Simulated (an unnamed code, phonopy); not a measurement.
# NaF (Villiaumite, Fm-3m): thermal expansion from first principles, part 3 of 5

Wanted: α(T), C_P(T) and B(T) of NaF (Villiaumite) in the quasi-harmonic approximation.

What experiment has found for this phase:
- volume expansion coefficient 95.1 1e-6/K and heat capacity C_P per formula unit 46.9 J/mol/K near room temperature (given in “High-Throughput Prediction of Finite-Temperature Properties using the Quasi-Harmonic Approximation”, 2016, arXiv:1603.06924)
- volume expansion coefficient 102.6 1e-6/K near room temperature (given in “Descriptors for thermal expansion in solids”, 2017, arXiv:1701.03966)

unnamed code; DFT LDA, scalar-relativistic, plane waves, PAW (the session's first sound run).

So far. Step 2 (A first coarse run): The start is under -4.5 GPa at this level and looks like an insulator or semiconductor on this mesh. Step 5 (Tight relaxation): The residual pressure is -0.0063 GPa, small enough for phonons.

**6. The quasi-harmonic study, functional LDA, q-mesh 2×2×2**

Thermal expansion follows from how the free energy of the vibrations (and of the electrons in a metal) changes with strain, so the program makes strained cells, their phonons and a fit in one run.

Input file input.yaml:

```yaml
crystal:
  lattice:
    - [0.0, 2.2513435, 2.2513435]
    - [2.2513435, 0.0, 2.2513435]
    - [2.2513435, 2.2513435, 0.0]
  atoms:
    - { symbol: Na, position: [0.0, 0.0, 0.0] }
    - { symbol: F, position: [0.5, 0.5, 0.5] }
kpoints:
  mp_grid: { grid: [12, 12, 12] }
hamiltonian:
  xc: lda
scf:
  occupations: { method: fixed }
  lower_state_search: "off"
output:
  eigenvalues: true
phonons:
  method: dfpt
  qmesh: [2, 2, 2]
  temperatures: { t_max: 800.0, t_step: 50 }
  thermal_expansion: {}
```

Launch:

```sh
$ dft run input.yaml --threads 4 --pin off --max-ram 16384MiB --backend cpu --events-out ev --progress --plain --runs-dir out
```

Numbers of over 12 decimals in the logs are rounded to 6 here.

The log of the run:

```text
[...]
Crystal: 2 atoms, lattice volume = 22.822 Å³
Basis set: ecut = 487.2 eV, 537 PW (Γ), exchange–correlation on 48×48×48 points (8 copies of the dense FFT grid, shifted against one another)
Bands: 12, of which v1, the nominal top of the filled ones, is band 8 counted from 1 (7 counted from 0)
Symmetry: 48 space group operations
[...]
k-points: 72 of 1728
[...]
SCF iter   1: F=—  HF=-2263.123612 eV  |F-HF|=—  |Δ(HF+E_count)|=         —  Δρ=1.99e-2  dr2=6.26e-2  ethr=1.77e-3  ⟨swp⟩=4.7  Hψ=4207  notcnv=0  defer=138
[...]
SCF iter   8: F=-2263.099864 eV  HF=-2263.099864 eV  |F-HF|=9.09e-13  |Δ(HF+E_count)|=  2.00e-11  Δρ=1.90e-8  dr2=2.10e-14  ethr=1.00e-12  ⟨swp⟩=6.3  Hψ=4027  notcnv=0
SCF 1 converged in 8 iterations: F = -2263.099864 eV  dr2 = 2.10e-14
[...]
relax step   1: F+E_penalty+E_count = -2263.09986406 eV  Δ(F+E_penalty+E_count) = +0.000e0 eV  max|allowed force component| = 2.019e-29 eV/Å  Δτ_max = 0.0000 Å  (8 SCF iters, accepted)
SCF converged after 8 iterations
Free energy (F): -2263.099864 eV
[...]
Internal energy: -2263.099864 eV  (E = F + TS)
E sigma→0 (E₀):  -2263.099864 eV
Fermi energy:    1.252474 eV
[...]
--- Stress (GPa, compression-positive) ---
       -0.002988       0.000000       0.000000
        0.000000      -0.002988       0.000000
       -0.000000       0.000000      -0.002988
  P = ⅓ Tr σ = -0.0030 GPa (-0.030 kbar)
--- Band table (eV; the first three rows and the last of 72) ---
  k-point 0: bands = [... 4 lower, -17.2920, 1.2525, 1.2525, 1.2525, 7.7109, 20.4054, 20.4054, 20.4054]
  k-point 1: bands = [... 4 lower, -17.1567, 1.0884, 1.2310, 1.2310, 7.9821, 19.3892, 20.5318, 20.5318]
  k-point 2: bands = [... 4 lower, -16.9284, 0.6843, 1.1726, 1.1726, 8.6999, 17.8691, 20.8755, 20.8755]
  k-point 71: bands = [... 4 lower, -16.7506, 0.2433, 0.2433, 0.5784, 14.6301, 14.6301, 17.0702, 18.8063]
── thermal expansion: 3 new cells, 3 in all ──
thermal expansion: relaxation of cell 2
thermal expansion: relaxation of cell 3
── thermal expansion: 2 new cells, 5 in all ──
thermal expansion: relaxation of cell 4
thermal expansion: phonons of cell 4
thermal expansion: relaxation of cell 5
thermal expansion: phonons of cell 5
── thermal expansion: 8 new cells, 13 in all ──
thermal expansion: relaxation of cell 6
thermal expansion: relaxation of cell 7
thermal expansion: relaxation of cell 8
thermal expansion: relaxation of cell 9
thermal expansion: relaxation of cell 10
thermal expansion: relaxation of cell 11
thermal expansion: relaxation of cell 12
thermal expansion: relaxation of cell 13
thermal expansion: phonons of cell 6
thermal expansion: phonons of cell 7
thermal expansion: phonons of cell 8
thermal expansion: phonons of cell 9
thermal expansion: phonons of cell 10
WARN: thermal expansion: narrow_supercell: the supercell is narrow for a crystal that has a band gap and may be polar, so the expansion can be far off: type phonons.supercell or phonons.qmesh [3, 3, 3] or more in a new run
--- Relaxed structure (1 steps of the walk, 1 accepted, 0 SCFs on fresh bases) ---
  F+E_penalty+E_count = -2263.09986406 eV   max|allowed force component| = 2.019e-29 eV/Å
  atoms:
    - { symbol: Na, position: [0.0, 0.0, 0.0] }
    - { symbol: F, position: [0.5, 0.5, 0.5] }
--- Thermal expansion: 13 cells in 3 rounds, 0 GPa ---
  no lower state was looked for at cell 4: scf.lower_state_search: off
  without vibrations: a 3.18383, b 3.18383, c 3.18383 Å, V 22.8209 Å³, B 61.22 GPa
  at 0 K: a 3.20148, b 3.20148, c 3.20148 Å, V 23.2027 Å³, B 58.32 GPa
  zero-point expansion: a +0.555, b +0.555, c +0.555, V +1.673 %
      T/K        a/Å        b/Å        c/Å       V/Å³ | expansion of a, b, c, V (1e-6/K)   | that of V in the mean from 25 °C | C_P, C_V (J/mol K of the cell) | B_T, B_S (GPa)
     0.00    3.20148    3.20148    3.20148    23.2027 |    0.00    0.00    0.00    0.00 |   53.54 |     0.000     0.000 |    58.32    58.32
   100.00    3.20280    3.20280    3.20280    23.2313 |   13.10   13.10   13.10   39.31 |   74.45 |    22.197    22.073 |    57.63    57.96
   200.00    3.20945    3.20945    3.20945    23.3764 |   26.25   26.25   26.25   78.75 |   87.61 |    40.512    39.548 |    55.19    56.54
   298.15    3.21870    3.21870    3.21870    23.5791 |   31.87   31.87   31.87   95.61 |       - |    46.941    44.915 |    52.36    54.72
   350.00    3.22421    3.22421    3.22421    23.7003 |   33.99   33.99   33.99  101.98 |   99.12 |    48.898    46.260 |    50.78    53.68
   450.00    3.23579    3.23579    3.23579    23.9567 |   37.70   37.70   37.70  113.11 |  105.44 |    51.671    47.720 |    47.57    51.51
   550.00    3.24863    3.24863    3.24863    24.2431 |   41.61   41.61   41.61  124.82 |  111.80 |    53.995    48.476 |    44.12    49.14
   650.00    3.26291    3.26291    3.26291    24.5642 |   46.30   46.30   46.30  138.89 |  118.73 |    56.401    48.914 |    40.36    46.54
   750.00    3.27902    3.27902    3.27902    24.9297 |   52.51   52.51   52.51  157.52 |  126.76 |    59.301    49.189 |    36.20    43.64
   800.00    3.28796    3.28796    3.28796    25.1342 |   56.56   56.56   56.56  169.67 |  131.41 |    61.109    49.289 |    33.91    42.04
  the static fit leaves 0.001 meV an atom of the energies and, of the stresses, 0.000 GPa of each cell's largest along a strain (root mean squares over the cells), whose Pulay part it has at -0.023 GPa
  vibrations' free energy: its fit leaves 0.0002 meV an atom at the most
  the electrons' free energy at temperature is not in it: every band gap is over 0.83 eV
  free energies summed between the sampled wave vectors
  estimated error of the fitted expansion in any direction: up to 0.932e-6/K, at 750 K (an estimate, not a bound: it was exceeded on models of known expansion)
  by sums over the sampled wave vectors an expansion of the volume parts by up to 2.07e-6/K
  by a static energy of one degree less an expansion of the volume parts by up to 0.78e-6/K
  the FFT grids of the static calculations differ: 24 × 24 × 24, 25 × 25 × 25
  band gaps on the cells' k-points are 5.697 to 6.638 eV
  narrow_supercell: the supercell is narrow for a crystal that has a band gap and may be polar, so the expansion can be far off: type phonons.supercell or phonons.qmesh [3, 3, 3] or more in a new run
```

Elapsed: 2 min, on 4 threads of Arm Neoverse V2, shared host; peak memory 0.65 GiB.

Numbers from this step:

```
pressure                                         : -0.002988 GPa
gap on the k-mesh                                : 6.458 eV
volume expansion coefficient at 298 K            : 95.61 1e-6/K
C_P at 298 K                                     : 23.47 J/mol-atom/K
entropy at 298 K                                 : 25.15 J/mol-atom/K
isothermal bulk modulus at 298 K                 : 52.36 GPa
Grüneisen parameter at 298 K                     : 1.583
volume at 298 K                                  : 11.79 Å³/atom
principal linear expansion coefficients at 298 K : 31.87, 31.87, 31.87 1e-6/K
```

Strained cells of the study; zero-point energy where phonons were solved; the pressures are stresses at a fixed cutoff and can carry an offset from the finite basis. Expansion cells, by row:

```
cell  |a| (Å)  |b| (Å)  |c| (Å)  V (Å³/atom)  E - E_lowest (meV/atom)  pressure, compression positive (GPa)  gap (eV)  zero-point energy (meV/atom)
   1    3.184    3.184    3.184        11.41                        0                                -0.026     6.458                             -
   2    3.209    3.209    3.209        11.69                    1.224                                -1.409     6.319                             -
   3    3.159    3.159    3.159        11.14                    1.267                                 1.521     6.602                             -
   4    3.184    3.184    3.184        11.41                        0                                -0.039     6.457                          44.5
   5      3.2      3.2      3.2        11.59                    0.498                                -0.921     6.369                         43.43
   6    3.209    3.209    3.209        11.68                    1.194                                -1.392     6.321                         42.84
   7    3.234    3.234    3.234        11.96                    4.626                                -2.601     6.188                         41.21
   8    3.259    3.259    3.259        12.24                    10.16                                -3.676      6.06                          39.6
   9    3.285    3.285    3.285        12.53                    17.65                                 -4.63     5.936                         38.02
  10    3.311    3.311    3.311        12.83                    26.99                                -5.472     5.816                         36.46
  11    3.152    3.152    3.152        11.08                    1.972                                 1.924     6.638                             -
  12    3.168    3.168    3.168        11.24                    0.478                                 0.909     6.547                             -
  13    3.337    3.337    3.337        13.14                     38.3                                -6.227     5.697                             -
```

Quasi-harmonic; a, b, c are the run's own cell vectors. Expansion, by row:

```
T (K)  a (Å)  b (Å)  c (Å)  alpha (deg)  beta (deg)  gamma (deg)  cell volume (Å³/cell)  alpha_a (1e-6/K)  alpha_b (1e-6/K)  alpha_c (1e-6/K)  alpha_V (1e-6/K)  C_P (J/mol-atom/K)  C_V (J/mol-atom/K)  S (J/mol-atom/K)  B_T (GPa)  B_S (GPa)  Grueneisen  extrapolation  fit error (1e-6/K)
    0  3.201  3.201  3.201           60          60           60                   23.2                 0                 0                 0                 0                   0                   0                 0      58.32      58.32           -              0                   0
   50  3.202  3.202  3.202           60          60           60                   23.2              2.47              2.47              2.47              7.42               2.651                2.65             0.845      58.26      58.29       1.139              0                   0
  100  3.203  3.203  3.203           60          60           60                  23.23              13.1              13.1              13.1             39.31                11.1               11.04             5.276      57.63      57.96       1.436              0                0.01
  150  3.206  3.206  3.206           60          60           60                  23.29              21.3              21.3              21.3             63.89               16.96               16.72                11      56.51      57.33       1.515              0                0.03
  200  3.209  3.209  3.209           60          60           60                  23.38             26.25             26.25             26.25             78.75               20.26               19.77             16.37      55.19      56.54       1.547              0                0.05
  250  3.214  3.214  3.214           60          60           60                  23.47             29.51             29.51             29.51             88.53               22.22               21.47             21.12      53.78      55.65       1.567              0                0.05
298.1  3.219  3.219  3.219           60          60           60                  23.58             31.87             31.87             31.87             95.61               23.47               22.46             25.15      52.36      54.72       1.583              0                0.05
  300  3.219  3.219  3.219           60          60           60                  23.58             31.95             31.95             31.95             95.85               23.51               22.49             25.29      52.31      54.69       1.583              0                0.05
  350  3.224  3.224  3.224           60          60           60                   23.7             33.99             33.99             33.99               102               24.45               23.13             28.99      50.78      53.68       1.598              0                0.05
  400   3.23   3.23   3.23           60          60           60                  23.82             35.87             35.87             35.87             107.6                25.2               23.56              32.3       49.2      52.62       1.612              0                 0.1
  450  3.236  3.236  3.236           60          60           60                  23.96              37.7              37.7              37.7             113.1               25.84               23.86             35.31      47.57      51.51       1.627              0                0.16
  500  3.242  3.242  3.242           60          60           60                   24.1             39.59             39.59             39.59             118.8               26.43               24.08             38.06      45.88      50.35       1.642              0                0.18
  550  3.249  3.249  3.249           60          60           60                  24.24             41.61             41.61             41.61             124.8                  27               24.24             40.61      44.12      49.14       1.659              0                0.13
  600  3.256  3.256  3.256           60          60           60                   24.4             43.81             43.81             43.81             131.4               27.58               24.36             42.98      42.29      47.87       1.676              0                0.11
  650  3.263  3.263  3.263           60          60           60                  24.56              46.3              46.3              46.3             138.9                28.2               24.46             45.22      40.36      46.54       1.695              0                0.42
  700  3.271  3.271  3.271           60          60           60                  24.74             49.15             49.15             49.15             147.4               28.88               24.53             47.33      38.34      45.13       1.717              0                0.81
  750  3.279  3.279  3.279           60          60           60                  24.93             52.51             52.51             52.51             157.5               29.65               24.59             49.35       36.2      43.64        1.74              0                0.93
  800  3.288  3.288  3.288           60          60           60                  25.13             56.56             56.56             56.56             169.7               30.55               24.64             51.29      33.91      42.04       1.767              0                0.09
```

Table of expansion coefficient by temperature; values in 1e-6/K:

```
temperature (K)  volume  principal 1
              0       0            0
             50    7.42         2.47
            100    39.3         13.1
            150    63.9         21.3
            200    78.8         26.2
            250    88.5         29.5
            298    95.6         31.9
            300    95.8         31.9
            350     102         34.0
            400     108         35.9
            450     113         37.7
            500     119         39.6
            550     125         41.6
            600     131         43.8
            650     139         46.3
            700     147         49.1
            750     158         52.5
            800     170         56.6
```

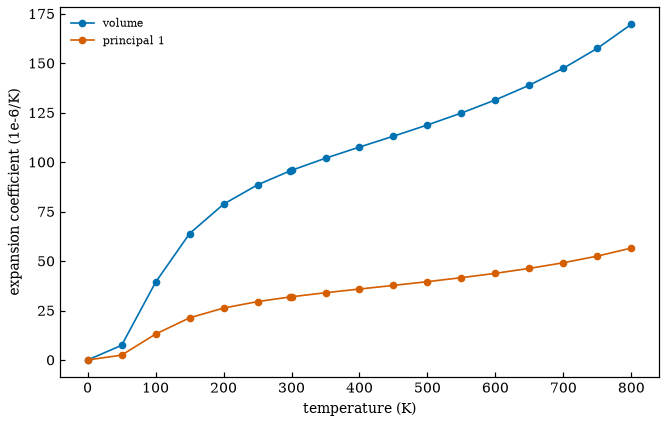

Expansion coefficient against temperature.

At 298 K the volume expansion is 95.6 × 10⁻⁶/K and B_T is 52.4 GPa. The log warns that this q-mesh is too narrow, so the figure can be far off. The program raised the cutoff to 487.2 eV by itself: with no cutoff typed, the study takes about 1.16 times the default for its relaxations and scales it with the volume for the phonons.

**7. Free-energy fit**

This step: DFT LDA, scalar-relativistic, plane waves, PAW (phonopy 4.10.0).

Numbers from this step:

* volume expansion coefficient at 300 K: 95.59 1e-6/K
* isothermal bulk modulus at 300 K: 52.31 GPa
* C_P at 300 K: 23.56 J/mol-atom/K
* Grüneisen parameter at 300 K: 1.579

Table of energy (each curve on its own zero) by volume; values in meV/atom:

```
volume (Å³/atom)  static  F at 0 K  F at 300 K  F at 800 K
          11.413       0      3.63        7.26        17.8
          11.585     0.5      3.06        5.75        13.4
          11.684    1.19      3.17        5.31        11.3
          11.960    4.63      4.97        5.52        6.92
          12.243    10.2      8.89        7.75        4.33
          12.533    17.6      14.8        11.8        3.39
          12.830    27.0      22.6        17.7        3.93
```

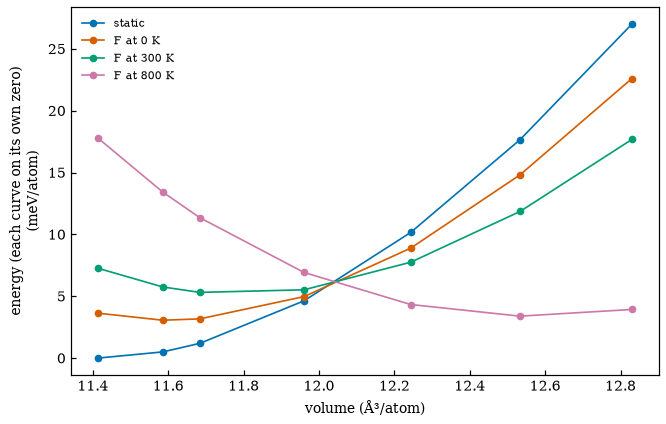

Energy (each curve on its own zero) against volume.

Phonopy-qha, vinet fit of F(V) at each temperature. Qha vinet, by row:

```
T (K)  fitted volume (Å³/atom)  alpha_V (1e-6/K)  B_T (GPa)  C_P (J/mol-atom/K)  Grueneisen
  100                    11.62             37.79      57.61               10.62        1.38
  150                    11.65             62.26      56.51               16.81       1.476
  200                    11.69             77.87       55.2               20.25        1.53
  250                    11.74             88.06      53.79               22.26       1.559
  300                    11.79             95.59      52.31               23.56       1.579
  350                    11.85             101.9      50.77                24.5       1.596
  400                    11.91             107.6      49.16               25.24       1.611
  450                    11.98             113.3      47.51               25.88       1.627
  500                    12.05             119.1      45.79               26.46       1.643
  550                    12.12             125.3      44.02               27.04        1.66
  600                     12.2               132      42.18               27.62       1.679
  650                    12.28             139.5      40.29               28.24       1.699
  700                    12.37             147.9      38.33               28.91       1.721
  750                    12.47             157.5       36.3               29.67       1.745
```

Volume expansion coefficient against temperature; values in 1e-6/K:

```
temperature (K)  phonopy-qha, Vinet  unnamed's own study
            100                37.8                39.3
            150                62.3                63.9
            200                77.9                78.8
            250                88.1                88.5
            300                95.6                95.8
            350                 102                 102
            400                 108                 108
            450                 113                 113
            500                 119                 119
            550                 125                 125
            600                 132                 131
            650                 139                 139
            700                 148                 147
            750                 158                 158
```

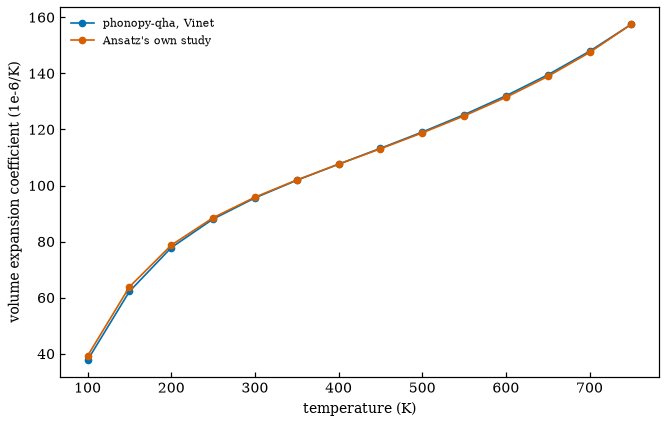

Volume expansion coefficient, plotted against temperature.

The fit gives a volume expansion of 95.6 × 10⁻⁶/K at 300 K, against 95.6 at 298 K from the study itself, whose static fit uses more cells.

(Part 3 of 5 ends here.)

[Logs are printed without paths, hosts, clocks, repeated set-up lines and the standing remarks that a program may print on its own settings, such as how far it seeks lower states.]

[Hosts, paths, dates, database ids (printed as entryN), source tags and the programs' standing remarks are cut or masked in the printed files.]

[A step with changed settings may run another functional than the one named; its input shows which.]
